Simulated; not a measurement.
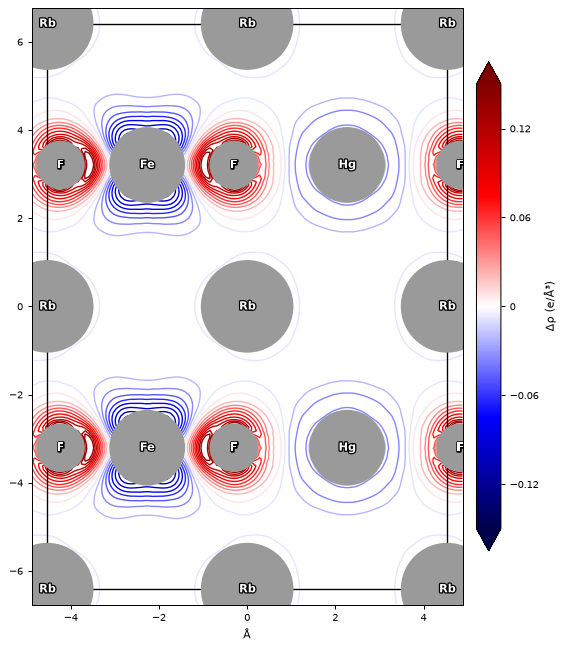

The picture shows: Rb₂FeHgF₆. Bonding charge density, ρ(crystal) − Σ ρ(neutral atoms): a map on the (101) plane of the conventional cell, with grey discs over the atomic cores. Cores are masked to 1.0 Å (Rb), 0.9 Å (Fe), 0.9 Å (Hg) and 0.6 Å (F).

Space group Fm-3m; spin-polarised. Net moment 4.1 μB in the 10-atom cell of the calculation; other magnetic orders weren't tried. Effective Hubbard U: 5.3 eV on Fe d. The cell comes from a database of computed structures, not from a measurement.

These are results of an electronic-structure code, DFT PBE+U, scalar-relativistic, plane waves, PAW, not measurements.

In a PAW calculation such maps are meaningful between the atoms, not at the nuclei.

Describe the bonding charge.

F–Fe (1.96 Å): Δρ is +0.04 e/Å³ at the midpoint (close to a masked core, so read it with care).
- F–Rb (3.22 Å): Δρ is −0.009 e/Å³ at the midpoint, so little or no bond charge builds up halfway.
- Over the whole cell, outside the masked cores, the largest gain lies at the edge of the masked core of F, and the largest loss lies at the edge of the masked core of Fe.
- In all about 0.21 e an atom is rearranged against the free atoms.
- Bader charges: Rb +0.91, Fe +2.03, Hg +0.74 and F −0.76 e.

Cost of the run: 86 s on 2 threads of Arm Neoverse N1 (shared host), peak memory 0.76 GiB.
